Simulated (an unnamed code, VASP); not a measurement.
## Cross-check of KF (Carobbiite) between VASP and the unnamed code

One calculation is typed for both programs; each brings its own data sets and cutoff. How far apart do they land? The cell is a member of a volume series, scaled by 1.04 from a relaxed one, so a pressure remains.

Method: plane waves, with VASP 6.6.1 beside it; single point at PBEsol, in the unnamed code.

## (1) The starting structure

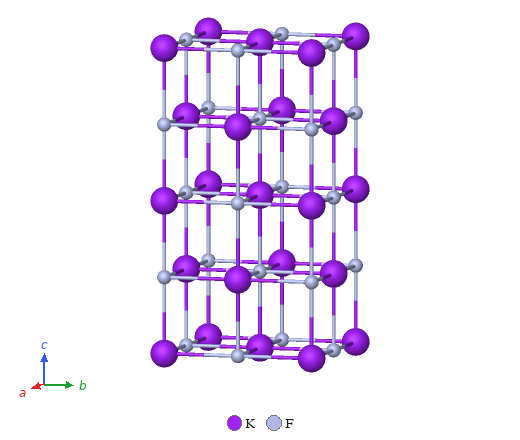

The starting structure, seen slightly off an axis (potassium purple, fluorine light blue). 1×1×2 cells are drawn. This picture shows the conventional cell, with its axes. Some periodic images of atoms are drawn too.

## (2) VASP: single point, PBEsol

With cell and atoms fixed, the geometry can't cause a difference; cores, projectors, grids and the points listed under the comparison can.

Lines of VASP's logs that name or quote its potential files are left out.

The input asks for a relaxation, which ended at its first step since no free force or stress exceeded the threshold; so it serves as a single point.

Input file INCAR:

```
SYSTEM = KF
PREC = Accurate
ENCUT = 520
EDIFF = 1E-08
NELM = 100
ISMEAR = 0
SIGMA = 0.05
LREAL = .FALSE.
ALGO = Normal
GGA = PS
NBANDS = 14
LORBIT = 11
LWAVE = .FALSE.
LCHARG = .FALSE.
KPAR = 12
IBRION = 2
NSW = 30
ISIF = 4
EDIFFG = -0.002
```

Input file POSCAR:

```
KF
1.0
    0.0000000000      2.6899692931      2.6899692931
    2.6899692931      0.0000000000      2.6899692931
    2.6899692931      2.6899692931      0.0000000000
K F
1 1
Direct
    0.0000000000      0.0000000000      0.0000000000
    0.5000000000      0.5000000000      0.5000000000
```

Input file KPOINTS:

```
Automatic mesh
0
Gamma
11 11 11
0 0 0
```

PAW data sets: K_sv and F (PBE family, release 64).

On the command line:

```console
> mpirun -np 12 vasp_std
```

Numbers of over 12 decimals in the logs are rounded to 6 here.

The program printed:

```text
[banner, memory and clock lines left out]
running   12 mpi-ranks, on    1 nodes
 distrk:  each k-point on    1 cores,   12 groups
 distr:  one band on    1 cores,    1 groups

 POSCAR found type information on POSCAR K F
 POSCAR found :  2 types and       2 ions
|                                                                             |
|           W    W    AA    RRRRR   N    N  II  N    N   GGGG   !!!           |
|           W    W   A  A   R    R  NN   N  II  NN   N  G    G  !!!           |
|           W    W  A    A  R    R  N N  N  II  N N  N  G       !!!           |
|           W WW W  AAAAAA  RRRRR   N  N N  II  N  N N  G  GGG   !            |
|           WW  WW  A    A  R   R   N   NN  II  N   NN  G    G                |
|           W    W  A    A  R    R  N    N  II  N    N   GGGG   !!!           |
|                                                                             |
|     For optimal performance we recommend to set                             |
|       NCORE = 2 up to number-of-cores-per-socket                            |
|     NCORE specifies how many cores store one orbital (NPAR=cpu/NCORE).      |
|     This setting can greatly improve the performance of VASP for DFT.       |
|     The default, NCORE=1 might be grossly inefficient on modern             |
|     multi-core architectures or massively parallel machines. Do your        |
|     Unfortunately you need to use the default for GW and RPA                |
|     calculations (for HF NCORE is supported but not extensively tested      |
|     yet).                                                                   |
|                                                                             |

|                                                                             |
|               ----> ADVICE to this user running VASP <----                  |
|                                                                             |
|     You enforced a specific xc type in the INCAR file but a different       |
|     [... a line on the potential file left out ...]
|     I HOPE YOU KNOW WHAT YOU ARE DOING!                                     |
|                                                                             |

 LDA part: xc-table for (Slater+PW92), standard interpolation
 POSCAR, INCAR and KPOINTS ok, starting setup
 FFT: planning ... GRIDC
 FFT: planning ... GRID_SOFT
 FFT: planning ... GRID
 WAVECAR not read
 entering main loop
       N       E                     dE             d eps       ncg     rms          rms(c)
DAV:   1     0.112123611002E+03    0.11212E+03   -0.83325E+03  1568   0.111E+03
DAV:   2    -0.491664139562E+01   -0.11704E+03   -0.10796E+03  2038   0.297E+02
DAV:   3    -0.951332831803E+01   -0.45967E+01   -0.45778E+01  2032   0.534E+01
DAV:   4    -0.964671527260E+01   -0.13339E+00   -0.13337E+00  2092   0.828E+00
DAV:   5    -0.964798933147E+01   -0.12741E-02   -0.12739E-02  2038   0.857E-01    0.585E+00
DAV:   6    -0.855675833019E+01    0.10912E+01   -0.32032E+00  1694   0.148E+01    0.391E+00
DAV:   7    -0.852120215340E+01    0.35556E-01   -0.77816E-02  2010   0.242E+00    0.225E+00
DAV:   8    -0.851390510829E+01    0.72970E-02   -0.54746E-02  1766   0.240E+00    0.219E-01
DAV:   9    -0.851548686492E+01   -0.15818E-02   -0.55121E-03  1994   0.630E-01    0.124E-01
DAV:  10    -0.851582171386E+01   -0.33485E-03   -0.52225E-04  1880   0.193E-01    0.787E-02
DAV:  11    -0.851607156038E+01   -0.24985E-03   -0.25216E-04  1604   0.114E-01    0.163E-02
DAV:  12    -0.851606713356E+01    0.44268E-05   -0.13868E-05  2030   0.326E-02    0.435E-03
DAV:  13    -0.851606855184E+01   -0.14183E-05   -0.33296E-06  1628   0.148E-02    0.459E-03
DAV:  14    -0.851606835248E+01    0.19936E-06   -0.81322E-07  1984   0.825E-03    0.111E-03
DAV:  15    -0.851606833471E+01    0.17769E-07   -0.29787E-08  1666   0.150E-03    0.389E-04
DAV:  16    -0.851606833963E+01   -0.49156E-08   -0.28381E-09  1350   0.485E-04
   1 F= -.85160683E+01 E0= -.85160683E+01  d E =-.851607E+01
 curvature:   0.00 expect dE= 0.000E+00 dE for cont linesearch  0.000E+00
 trial: gam= 0.00000 g(F)=  0.242E-63 g(S)=  0.580E-33 ort = 0.000E+00 (trialstep = 0.100E+01)
 search vector abs. value=  0.100E-09
 reached required accuracy - stopping structural energy minimisation
```

From OUTCAR (step 2):

```text
ion  position               nearest neighbor table
   1  0.000  0.000  0.000-   2 2.69   2 2.69   2 2.69   2 2.69   2 2.69   2 2.69
   2  0.500  0.500  0.500-   1 2.69   1 2.69   1 2.69   1 2.69   1 2.69   1 2.69

  LATTYP: Found a face centered cubic cell.
 ALAT       =     5.3799385862

 Subroutine GETGRP returns: Found 48 space group operations
 (whereof 48 operations were pure point group operations)

The static configuration has the point symmetry O_h .

 Found     56 irreducible k-points:

   k-points           NKPTS =     56   k-points in BZ     NKDIM =     56   number of bands    NBANDS=     14

   dimension x,y,z NGX =    28 NGY =   28 NGZ =   28
   dimension x,y,z NGXF=    56 NGYF=   56 NGZF=   56

   ENCUT  =  520.0 eV  38.22 Ry    6.18 a.u.   7.07  7.07  7.07*2*pi/ulx,y,z

   NELECT =      16.0000    total number of electrons

 k-points in reciprocal lattice and weights: Automatic mesh
   0.00000000  0.00000000  0.00000000       0.001
   0.09090909  0.00000000  0.00000000       0.006
   0.18181818  0.00000000  0.00000000       0.006
   0.27272727  0.00000000  0.00000000       0.006
   0.36363636  0.00000000  0.00000000       0.006
   0.45454545  0.00000000  0.00000000       0.006
   0.09090909  0.09090909  0.00000000       0.005
   0.18181818  0.09090909  0.00000000       0.018
   0.27272727  0.09090909  0.00000000       0.018
[...]
-0.36363636  0.45454545  0.18181818       0.018
  -0.27272727  0.45454545  0.18181818       0.018

 average (electrostatic) potential at core
       1 -36.0669       2 -77.9045

 E-fermi :  -2.7014

 k-point     1 :       0.0000    0.0000    0.0000
  band No.  band energies     occupation
    ...
      4     -12.3065      2.00000
      5     -12.3065      2.00000
      6      -2.9585      2.00000
      7      -2.9584      2.00000
      8      -2.9584      2.00000
      9       2.9727      0.00000
     10       7.6227      0.00000
     11       7.6227      0.00000
     12       7.6227      0.00000
     13       9.2682      0.00000
    ...

 k-point     2 :       0.0909    0.0000    0.0000
  band No.  band energies     occupation
    ...
      4     -12.3094      2.00000
      5     -12.3094      2.00000
      6      -3.0361      2.00000
      7      -2.9864      2.00000
      8      -2.9864      2.00000
      9       3.2049      0.00000
     10       7.4710      0.00000
     11       7.7348      0.00000
     12       7.7348      0.00000
     13       9.3423      0.00000
    ...

 k-point     3 :       0.1818    0.0000    0.0000
  band No.  band energies     occupation
    ...
      4     -12.3172      2.00000
      5     -12.3172      2.00000
      6      -3.2273      2.00000
      7      -3.0602      2.00000
      8      -3.0602      2.00000
      9       3.8359      0.00000
     10       7.1696      0.00000
     11       8.0421      0.00000
     12       8.0421      0.00000
     13       9.5680      0.00000
    ...

  Total       -0.2945290     -0.2945290     -0.2945290      0.0000000     -0.0000000      0.0000000
  in kB      -12.1217893    -12.1217893    -12.1217893      0.0000000     -0.0000000      0.0000000
  external PRESSURE =     -12.1217893 kB  Pullay stress =       0.0000000 kB

  energy-cutoff  :      520.00
  volume of cell :       38.93
      direct lattice vectors                 reciprocal lattice vectors
     0.000000000  2.689969293  2.689969293    -0.185875728  0.185875728  0.185875728
     2.689969293  0.000000000  2.689969293     0.185875728 -0.185875728  0.185875728
     2.689969293  2.689969293  0.000000000     0.185875728  0.185875728 -0.185875728

 POSITION                                       TOTAL-FORCE (eV/Angst)
 -----------------------------------------------------------------------------------
      0.00000      0.00000      0.00000         0.000000      0.000000      0.000000
      2.68997      2.68997      2.68997        -0.000000     -0.000000     -0.000000
 -----------------------------------------------------------------------------------
    total drift:                                0.000000      0.000000      0.000000

  FREE ENERGIE OF THE ION-ELECTRON SYSTEM (eV)
  ---------------------------------------------------
  free  energy   TOTEN  =        -8.5160683396 eV

  energy  without entropy=       -8.5160683396  energy(sigma->0) =       -8.51606834

 reached required accuracy - stopping structural energy minimisation

 total charge
# of ion       s       p       d       tot
------------------------------------------
    1        1.956   5.576   0.032   7.564
    2        1.728   4.336   0.000   6.064
--------------------------------------------------
tot          3.684   9.913   0.032  13.629

[... 3 further parts left out ...]
```

CONTCAR:

```
KF
   1.00000000000000
     0.0000000000000000    2.6899692930999999    2.6899692930999999
     2.6899692930999999    0.0000000000000000    2.6899692930999999
     2.6899692930999999    2.6899692930999999    0.0000000000000000
  K               F
     1     1
Direct
     0.0000000000000000    0.0000000000000000    0.0000000000000000
     0.5000000000000000    0.5000000000000000    0.5000000000000000
```

## (3) the unnamed code: single point, PBEsol

The unnamed code runs on its default PAW (the set named soft_2) files.

The same cell, functional, mesh and smearing now go to the unnamed code, which takes its cutoff from its data sets.

Input file input.yaml:

```yaml
crystal:
  lattice:
    - [0.0, 2.68996929, 2.68996929]
    - [2.68996929, 0.0, 2.68996929]
    - [2.68996929, 2.68996929, 0.0]
  atoms:
    - { symbol: K, position: [0.0, 0.0, 0.0] }
    - { symbol: F, position: [0.5, 0.5, 0.5] }
hamiltonian:
  xc: pbesol
  pseudopotentials: { kind: paw }
kpoints:
  mp_grid: { grid: [11, 11, 11] }
scf:
  occupations: { method: gaussian, width: 0.05 }
  n_extra_bands: 4
output:
  forces: true
  stress: true
  eigenvalues: true
```

On the command line:

```console
> dft run input.yaml --threads 2 --pin off --max-ram 4608MiB --backend cpu --events-out ev --progress --plain --runs-dir out
```

The program printed:

```text
scf.n_extra_bands = 4 over 8 filled bands (N_el = 16.0): the run solves 12 bands
Engine: dft, aarch64-unknown-linux-gnu
Pseudopotentials: kind: paw
Pseudopotential: K, paw, valence charge 9, recommended cutoff 420 eV (normal), K.paw
Pseudopotential: F, paw, valence charge 7, recommended cutoff 420 eV (normal), F.paw
Functional definition: PBEsol
  exchange = pbesol_x
  correlation = pbesol_c
Crystal: 2 atoms, lattice volume = 38.929 Å³
Basis set: ecut = 420 eV, 749 PW (Γ), exchange–correlation on 54×54×54 points (8 copies of the dense FFT grid, shifted against one another)
Bands: 12, of which v1, the nominal top of the filled ones, is band 8 counted from 1 (7 counted from 0)
Symmetry: 48 space group operations
Space group: Fm-3m (ITA 225), of the structure as read, at distance tolerance 3.4e-5 Å
k-points: 56 of 1331
Non-local potential: K, projectors of the file, l = 0: 3, l = 1: 2, l = 2: 2
Non-local potential: F, projectors of the file, l = 0: 2, l = 1: 2, l = 2: 1
PAW form: soft (Blöchl's): semilocal exchange-correlation on the pseudo side does not see the compensation charge
PAW frozen core: K, regenerated for the run's functional, and the local potential with it (the file was generated under x = pbe(κ = 0.804, μ = 0.219515), c = pbe(β = 0.066725))
PAW frozen core: F, regenerated for the run's functional, and the local potential with it (the file was generated under x = pbe(κ = 0.804, μ = 0.219515), c = pbe(β = 0.066725))
PAW one-centre angular grid: K, 110 points (default); XC on 64 Gauss nodes
PAW one-centre angular grid: F, 110 points (default); XC on 64 Gauss nodes
Initial density: superposition of atomic densities (neutral atoms: chi_scale 0, normalization atom), corrected by the library's trained network
Initial wavefunctions: pseudopotential atomic-orbital guess
Functional: x = pbesol(κ = 0.804, μ = 0.123457), c = pbesol(β = 0.046)
SCF iter   1: F=—  HF=-2319.106915 eV  |F-HF|=—  |Δ(HF+E_count)|=         —  Δρ=9.52e-3  dr2=2.32e-2  ethr=1.77e-3  ⟨swp⟩=5.7  Hψ=4289  notcnv=0
preconditioner: auto → none  [insulator: Δε(μ)=5.786 eV  Ē_g=17.318 eV  σ=0.050 eV  W_gap=1.00  n_scr=14 (ndim 8)  ℏωp=22.3 eV  f_vac=0.131  D(μ)=0.00/eV (n_scr^D=0)  ε∞_Penn≈2.7]
SCF iter   2: F=—  HF=-2319.101077 eV  |F-HF|=—  |Δ(HF+E_count)|=   5.84e-3  Δρ=5.13e-3  dr2=6.13e-3  ethr=1.45e-4  ⟨swp⟩=2.0  Hψ=1730  notcnv=0
SCF iter   3: F=—  HF=-2319.099371 eV  |F-HF|=—  |Δ(HF+E_count)|=   1.71e-3  Δρ=7.68e-4  dr2=1.37e-4  ethr=3.83e-5  ⟨swp⟩=2.0  Hψ=1226  notcnv=0
SCF iter   4: F=—  HF=-2319.099378 eV  |F-HF|=—  |Δ(HF+E_count)|=   7.85e-6  Δρ=2.40e-4  dr2=6.57e-6  ethr=8.59e-7  ⟨swp⟩=3.0  Hψ=1064  notcnv=0
SCF iter   5: F=—  HF=-2319.099384 eV  |F-HF|=—  |Δ(HF+E_count)|=   5.22e-6  Δρ=4.58e-5  dr2=5.96e-7  ethr=4.11e-8  ⟨swp⟩=2.0  Hψ=1064  notcnv=0
SCF iter   6: F=-2319.099384 eV  HF=-2319.099384 eV  |F-HF|=9.41e-9  |Δ(HF+E_count)|=   1.42e-7  Δρ=4.83e-6  dr2=7.36e-9  ethr=6.25e-10  ⟨swp⟩=5.0  Hψ=2970  notcnv=0
SCF 1 converged in 6 iterations: F = -2319.099384 eV  dr2 = 7.36e-9
  greatest PAW one-centre occupation: 0.987 electrons in one spin orbital (limit 2), on the K atom at site 0 (counted from 0), in its partial waves of l = 0
SCF converged after 6 iterations
Free energy (F): -2319.099384 eV
Harris-Foulkes:  -2319.099384 eV  (|F-HF|=9.41e-9)
Internal energy: -2319.099384 eV  (E = F + TS)
E sigma→0 (E₀):  -2319.099384 eV
Fermi energy:    4.195166 eV
--- Per-component energies (eV) ---
  E_band       = -128.271436
  E_kinetic    = 460.756831
  E_local      = -1119.990808  (includes V_loc(G=0)·N_el)
  E_nonlocal   = 87.174796
  E_hartree    = 402.499849
  E_xc         = -213.095040
  E_vxc        = -266.348228  (∫ρ·V_xc dr)
  E_paw        = -955.190892  (= ΣΔE_a)
  E_vpaw       = -94.868306  (= ΣTr[D̂ρ^β])
  E_aug_tail   = 0.002032  (compensation charges beyond the density's cutoff)
  E_ewald      = -981.406480
  E_core_change = 0.150328  (= ΣΔE_core)
  E_smearing   = -0.000000  (= −TS)
  E_closure    = -0.000000  (closes the sum)
  Σ components = -2319.099384   (vs F -2319.099384, Δ=0.00e0)
--- Forces (eV/Å), atoms counted from 1 ---
  atom   1  K     -0.00000000     0.00000000    -0.00000000
  atom   2  F      0.00000000    -0.00000000     0.00000000
  max |Σ_I F_I| component: 4.54e-29 eV/Å
--- Stress (GPa, compression-positive) ---
       -1.235676       0.000000       0.000000
        0.000000      -1.235676       0.000000
       -0.000000      -0.000000      -1.235676
  P = ⅓ Tr σ = -1.2357 GPa (-12.357 kbar)
--- Band table (eV; the first three rows and the last of 56) ---
  k-point 0: bands = [... 4 lower, -8.1191, 1.2214, 1.2214, 1.2214, 7.1685, 11.8002, 11.8002, 11.8002]
  k-point 1: bands = [... 4 lower, -8.1220, 1.1441, 1.1935, 1.1935, 7.4001, 11.6501, 11.9102, 11.9102]
  k-point 2: bands = [... 4 lower, -8.1297, 0.9532, 1.1193, 1.1193, 8.0298, 11.3513, 12.2113, 12.2113]
  k-point 55: bands = [... 4 lower, -8.2075, 0.8197, 1.0421, 1.0450, 10.5731, 11.0301, 12.2641, 14.4127]
```

Wall time 0.95 s (2 threads of Arm Neoverse V1, shared host); peak memory 0.24 GiB; 1.7 s of CPU time.

The run ends at a pressure of -1.24 GPa.

## (4) Comparison

Known differences besides the PAW data sets themselves: the cutoff is 420 eV in the unnamed code and 520 eV in VASP; the unnamed code makes its cores anew for this functional, VASP keeps those of its PBE data sets; VASP leaves aspherical gradient terms in its spheres out (LASPH is not set), the unnamed code keeps them. Total energies have different zeros and are not compared.

Compared:

```tsv
quantity	unnamed code	VASP	difference
pressure (GPa)	-1.24	-1.21	-0.02
gap on the k mesh (eV)	5.947	5.931	+0.016
```

The unnamed code's pressure holds a Pulay correction of 0.33 GPa; VASP's holds none.

## (5) Further runs

An all-electron run, which needs no data sets, serves as referee.

```tsv
run	difference in gap on the k mesh (eV)
as above	0.016
The unnamed code's all-electron LAPW method	0.011
```

The further unnamed-code run took 5 s on 2 threads of Arm Neoverse V1, shared host.

## (6) the unnamed code: single point, PBEsol

With cell and atoms fixed, the geometry can't cause a difference; cores, projectors, grids and the points listed under the comparison can. The cell compared in this pair holds 36.68 Å³, against 38.93 Å³ for the pair before.

The cell is a member of a volume series, scaled by 0.98 from a relaxed one, so a pressure remains.

input.yaml, the sections that differ from step 3:

```yaml
crystal:
  lattice:
    - [0.0, 2.63721114, 2.63721114]
    - [2.63721114, 0.0, 2.63721114]
    - [2.63721114, 2.63721114, 0.0]
  atoms:
    - { symbol: K, position: [0.0, 0.0, 0.0] }
    - { symbol: F, position: [0.5, 0.5, 0.5] }
output:
  forces: true
  stress: true
  eigenvalues: true
  write_density: true
  write_potential: true
  elf: true
  volumetric_format: npy
# hamiltonian, kpoints, scf: as in step 3
```

The program printed:

```text
[...]
Crystal: 2 atoms, lattice volume = 36.683 Å³
Basis set: ecut = 420 eV, 725 PW (Γ), exchange–correlation on 50×50×50 points (8 copies of the dense FFT grid, shifted against one another)
Bands: 12, of which v1, the nominal top of the filled ones, is band 8 counted from 1 (7 counted from 0)
Symmetry: 48 space group operations
[...]
k-points: 56 of 1331
[...]
--- Band table (eV; the first three rows and the last of 56) ---
  k-point 0: bands = [... 4 lower, -7.4984, 1.6315, 1.6315, 1.6315, 7.8776, 12.3681, 12.3681, 12.3681]
  k-point 1: bands = [... 4 lower, -7.5016, 1.5477, 1.5993, 1.5993, 8.1219, 12.2153, 12.4852, 12.4852]
  k-point 2: bands = [... 4 lower, -7.5100, 1.3403, 1.5138, 1.5138, 8.7820, 11.9190, 12.8071, 12.8071]
  k-point 55: bands = [... 4 lower, -7.5960, 1.1852, 1.4673, 1.4730, 11.1597, 11.6591, 13.0076, 15.2387]
[key lines of the parts left out:]
SCF converged after 6 iterations
Free energy (F): -2319.104421 eV
Fermi energy:    4.754798 eV
P = ⅓ Tr σ = 0.6287 GPa (6.287 kbar)
```

It took 1.3 s on 2 threads; peak memory 0.24 GiB; 2.2 s of CPU time.

The run ends at a pressure of 0.63 GPa.

[end of part 1 of 2]

[Lines on the potential files, build, host, timing and source positions are cut from VASP's logs without a mark.]

[Logs are printed without paths, hosts, clocks, repeated set-up lines and the standing remarks that a program may print on its own settings, such as how far it seeks lower states.]

[Hosts, paths, dates, database ids (printed as entryN), source tags and the programs' standing remarks are cut or masked in the printed files.]
